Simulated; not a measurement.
# The self-interstitial O_i (7-fold void) in Li3VO4 (Pmn2_1) at charge −2, part 2 of 2

One charge state (−2) of a self-interstitial in Li3VO4 (Pmn2_1), run in a cell of 64 host atoms with 1 O put in.

Plane-wave PAW DFT, PBEsol; relaxation and single points of a defect supercell at fixed charge in a uniform background.

So far: The structure; Relaxation, PBEsol.

### Step 3. Single point

Level of this step: plane-wave PAW DFT, PBEsol; single point of a charged defect supercell on the structure relaxed with PBEsol.

The relaxed structure is kept and the sampling changed to a 2×2×2 shifted mesh. This run also reports how far each state near the gap is spread.

The sampling is now a 2×2×2 shifted mesh.

The input, qm2.point/input.yaml:

```yaml
crystal:
  checkpoint: "../qm2.relax.run"
  host: checkpoint
total_charge: -2
basis:
  ecutwfc: 420
  xc_grid: 2
hamiltonian:
  xc: pbesol
kpoints:
  mp_grid: { grid: [2, 2, 2], shift: [0.5, 0.5, 0.5] }
scf:
  occupations: { method: fermi_dirac, width: 0.01 }
  max_iter: 60
output:
  forces: true
  eigenvalues: true
  charged_corrections:
    epsilon: [3.25, 3.13, 3.33]
    static_epsilon: [6.65, 6.29, 7.7]
    defect_position: [0.655866, 0.388351, 0.267515]
  eigenstates: { localisation: true }
  populations: true
  band_densities: [{ bands: [v1, v1] }, { bands: [c1, c1] }]
  write_density: true
  write_potential: true
  volumetric_format: npy
checkpoint:
  read: "../qm2.relax.run"
  write: "../qm2.point.run"
  compress: false
  write_wavefunctions: false
  write_every: 100000
```

Started as:

```
$ dft run input.yaml --threads 4 --pin off --max-ram 7536MiB --backend cpu --events-out ev --progress --plain --runs-dir out
```

Numbers of over 12 decimals in the logs are rounded to 6 here.

The log of the run:

```text
[...]
crystal.checkpoint: the structure is that of <dir>, a `relax` run, at its step 9: its result, under pbesol at a charge of -2 e; 65 atoms read, 0 with a starting moment; crystal.structure_sha256 for this input is
[...]
Crystal: 65 atoms, lattice volume = 670.475 Å³
Basis set: ecut = 420 eV, 13091 PW (Γ), exchange–correlation on 144×144×144 points (8 copies of the dense FFT grid, shifted against one another)
Bands: 253, of which v1, the nominal top of the filled ones, is band 188 counted from 1 (187 counted from 0)
Symmetry: 1 space group operations
[...]
k-points: 4 of 8 (time reversal used)
[...]
Stability of the state it starts from, as read at its close in the unpolarized treatment: not read negative (Ritz values of 1 − χ₀K, real part plus size of imaginary part, from 1.1 to 1.2, by its mixing steps under no symmetry)
[...]
iter 1 solved again at ethr=2.62e-7 eV; its pass at ethr=3.10e-3 eV (dr2=9.84e-4 eV) is discarded
[...]
SCF iter   8: F=-46518.910088 eV  HF=-46518.910088 eV  |F-HF|=1.79e-9  |Δ(HF+E_count)|=   2.68e-8  Δρ=1.09e-6  dr2=8.63e-9  ethr=2.66e-11  ⟨swp⟩=5.0  Hψ=4749  notcnv=0
SCF 1 converged in 8 iterations: F = -46518.910088 eV  dr2 = 8.63e-9
[...]
SCF converged after 8 iterations
Free energy (F): -46518.910088 eV
[...]
Internal energy: -46518.910088 eV  (E = F + TS)
E sigma→0 (E₀):  -46518.910088 eV
Fermi energy:    6.068296 eV
[...]
--- Forces (eV/Å), atoms counted from 1 ---
  atom   1  Li     0.00222921     0.00065004    -0.00212309
  atom   2  Li     0.00043728     0.00338447    -0.00008510
  [... 1 atom left out ...]
  atom   4  Li     0.00160069     0.00356223     0.00175615
  atom   5  Li    -0.00370580     0.00405886     0.00044667
  [... 3 atoms left out ...]
  atom   9  Li     0.00393207     0.00340002     0.00135892
  [... 5 atoms left out ...]
  atom  15  Li    -0.00152274     0.00521943     0.00074187
  [... 7 atoms left out ...]
  atom  23  Li    -0.00056384    -0.00515459     0.00746220
  [... 4 atoms left out ...]
  atom  28  V     -0.00008454    -0.00048858    -0.02755235
  [... 8 atoms left out ...]
  atom  37  O      0.00012785     0.00477605     0.01207044
  [... 9 atoms left out ...]
  atom  47  O      0.00420166     0.00204344     0.00911516
  [... 3 atoms left out ...]
  atom  51  O     -0.00508872     0.00289202     0.00890683
  [... 13 atoms left out ...]
  atom  65  O      0.00030051    -0.00891509    -0.01774813
  max |Σ_I F_I| component: 1.76e-5 eV/Å
[...]
F Makov-Payne    = n/a  (the rows are of the electrons' constant alone; dft place-levels tells what screens the charge)
[...]
--- Band table (eV) ---
[...]
[... further k-points left out ...]
--- Löwdin populations: 65 sites ---
  site symbol       q [e]
     0     Li      2.2642
     1     Li      2.2716
  [... 1 atom left out ...]
     3     Li      2.2623
     4     Li      2.2715
  [... 3 atoms left out ...]
     8     Li      2.2715
  [... 5 atoms left out ...]
    14     Li      2.2623
  [... 7 atoms left out ...]
    22     Li      2.2641
  [... 4 atoms left out ...]
    27      V     11.6965
  [... 8 atoms left out ...]
    36      O      6.9000
  [... 9 atoms left out ...]
    46      O      6.7142
  [... 3 atoms left out ...]
    50      O      6.7142
  [... 13 atoms left out ...]
    64      O      7.0069
  spilling = 0.006429 (of n_electrons = 376.000000)
--- Band densities, each state counted as filled ---
  window                                       electrons  max residual (eV)  cut levels
  bands: [v1, v1]                               2.000000             2.8e-9           0
  bands: [c1, c1]                               2.000000             4.8e-6           0
```

Run time: 56 s. Hardware: 4 threads of Arm Neoverse V1, shared host; peak memory 3.3 GiB.

The column dr2 measures how far the density is from self-consistency, as an energy; F and HF (Harris–Foulkes) agree once it is small.

Under PBEsol at a 2×2×2 shifted mesh the largest force component on this structure is 0.04 eV/Å.

From eigenstates.tsv, first k-point; energies on the run's zero. The participation number counts the atoms that a state is spread over, of 65; bands count from 0.

| spin | band | energy (eV) | occupation | participation | largest share on | share |
| --- | --- | --- | --- | --- | --- | --- |
| both | 182 | 3.506 | 2.00 | 5.9 | O37 | 0.28 |
| both | 183 | 3.883 | 2.00 | 5.4 | O58 | 0.37 |
| both | 184 | 3.992 | 2.00 | 4.1 | O58 | 0.43 |
| both | 185 | 4.354 | 2.00 | 5.2 | O65 | 0.36 |
| both | 186 | 4.691 | 2.00 | 3.6 | O65 | 0.49 |
| both | 187 | 5.017 | 2.00 | 3.6 | O37 | 0.40 |
| both | 188 | 7.130 | 0.00 | 2.8 | V27 | 0.59 |
| both | 189 | 7.138 | 0.00 | 2.4 | V27 | 0.63 |
| both | 190 | 7.233 | 0.00 | 5.9 | V25 | 0.37 |
| both | 191 | 7.248 | 0.00 | 6.6 | V25 | 0.32 |
| both | 192 | 7.288 | 0.00 | 5.8 | V30 | 0.28 |

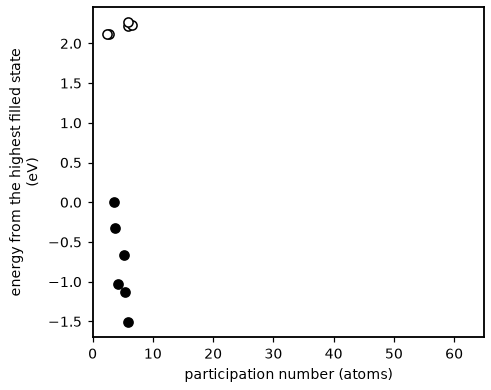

States next to the filling edge at the first k-point: energy against spread. Filled marks are occupied, open marks empty.

Under PBEsol at the first k-point of a 2×2×2 shifted mesh, the highest filled state is spread over 4 of 65 atoms, and the lowest empty one, 2.11 eV above it, is spread over 3 of 65 atoms.

Valence electrons by atom (Löwdin), nearest atoms first, with the excess over far atoms of the same element, which can also hold differences between inequivalent host sites (the log counts sites from 0):

| atom | distance from the centre (Å) | electrons | excess |
| --- | --- | --- | --- |
| O65 | 0.17 | 7.007 | 0.173 |
| Li23 | 1.78 | 2.264 | -0.003 |
| Li4 | 1.84 | 2.262 | -0.005 |
| Li15 | 1.85 | 2.262 | -0.005 |
| V28 | 2.03 | 11.696 | -0.002 |
| Li5 | 2.11 | 2.272 | 0.004 |
| Li9 | 2.12 | 2.272 | 0.004 |
| O47 | 2.32 | 6.714 | -0.120 |

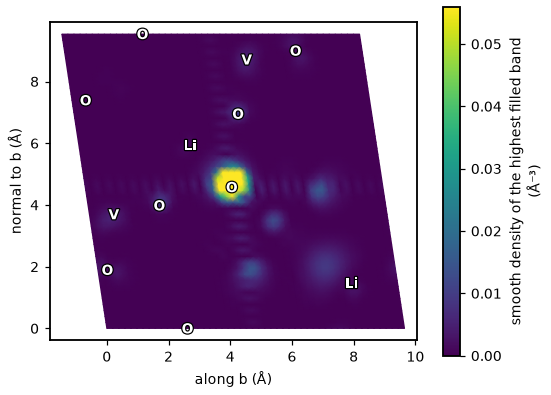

Smooth density of the highest filled band in the bc plane at fractional x = 0.656, through the centre, with atoms of Li and V and O within 0.45 Å of it.

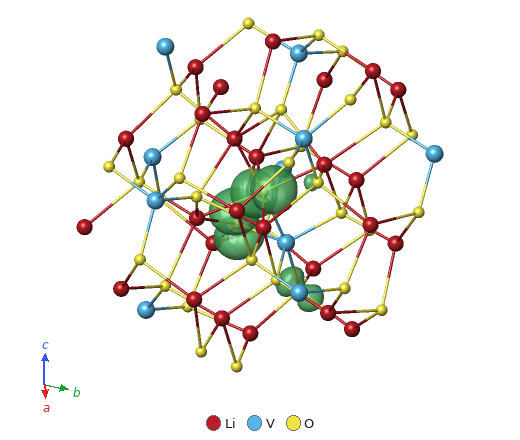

Surface of smooth density of the highest filled band = 0.065 Å⁻³, which holds about 70 % of the integral of its size. Atoms within 5.5 Å of the centre are drawn.

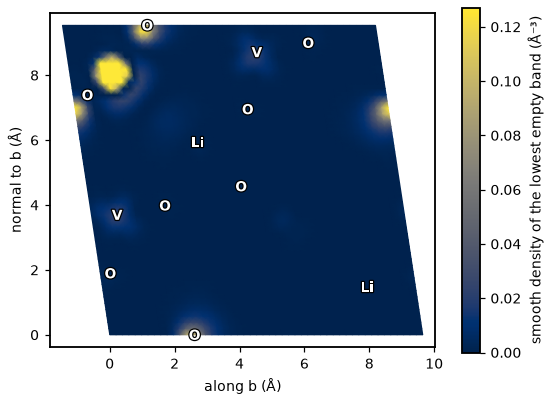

Smooth density of the lowest empty band in the bc plane at fractional x = 0.656, through the centre, with atoms of Li and V and O within 0.45 Å of it.

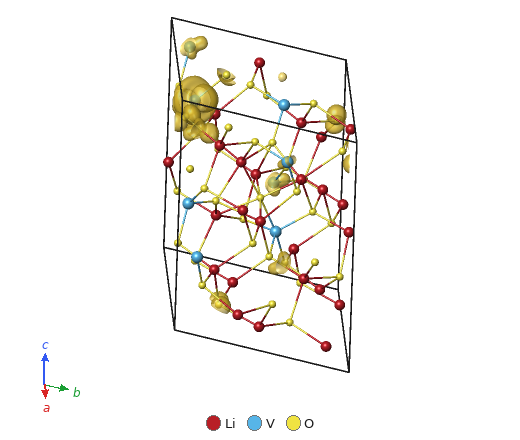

Surface of smooth density of the lowest empty band = 0.042 Å⁻³, which holds about 70 % of the integral of its size. Bonds to atoms that aren't drawn are left out.

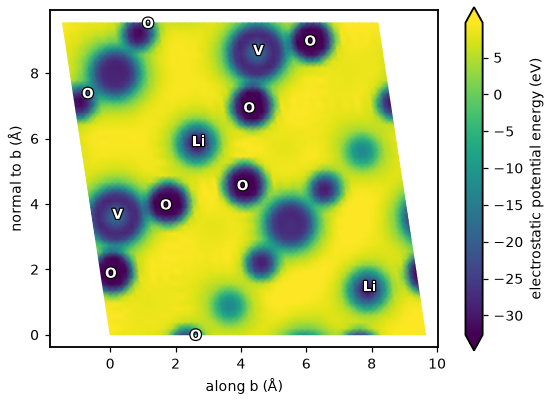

Electrostatic potential energy in the bc plane at fractional x = 0.656, through the centre, with atoms of Li and V and O within 0.45 Å of it. With pseudopotentials it is smooth inside the atoms' cores, unlike the true potential.

### Step 4. Summary of results

```json
{
 "charge": "−2",
 "total moment": "none, the run has no spin polarisation",
 "energy gained in the first finished relaxation of this state as set up": "5.04 eV, from the start as set up",
 "largest displacement from the places given at the start": "0.45 Å",
 "neighbours of O65": "V 1.87, Li 1.90, Li 1.90, Li 1.93, Li 2.05, Li 2.05 Å",
 "highest filled state at the first k-point": "spread over 4 of 65 atoms",
 "lowest empty state at the first k-point": "2.11 eV above it, spread over 3 of 65 atoms"
}
```

In words: At charge −2 the cell relaxes by 5.04 eV from its start (a figure that depends in part on that start) in its first finished relaxation; after the last one (PBEsol) atoms stand up to 0.45 Å from the places given at the start; at the first k-point the highest filled state is spread over 4 of 65 atoms and the lowest empty one lies 2.11 eV above it. The energy fell by 5.035 eV from the randomly displaced start; against the sites as typed, O37 ends farthest off, by 0.45 Å, once the mean shift is taken out. Limits: PBEsol makes the gap too small and tends to spread out bound carriers.

[Logs are printed without paths, hosts, clocks, repeated set-up lines and the standing remarks that a program may print on its own settings, such as how far it seeks lower states.]

[Hosts, paths, dates, database ids (printed as entryN), source tags and the programs' standing remarks are cut or masked in the printed files.]

[A defect's name tells the site on which it was built; relaxed atoms can leave that site.]

[For some hosts the program warned that the k-mesh of the response run may be too coarse for force constants and the static dielectric constant; such warnings are not shown here.]
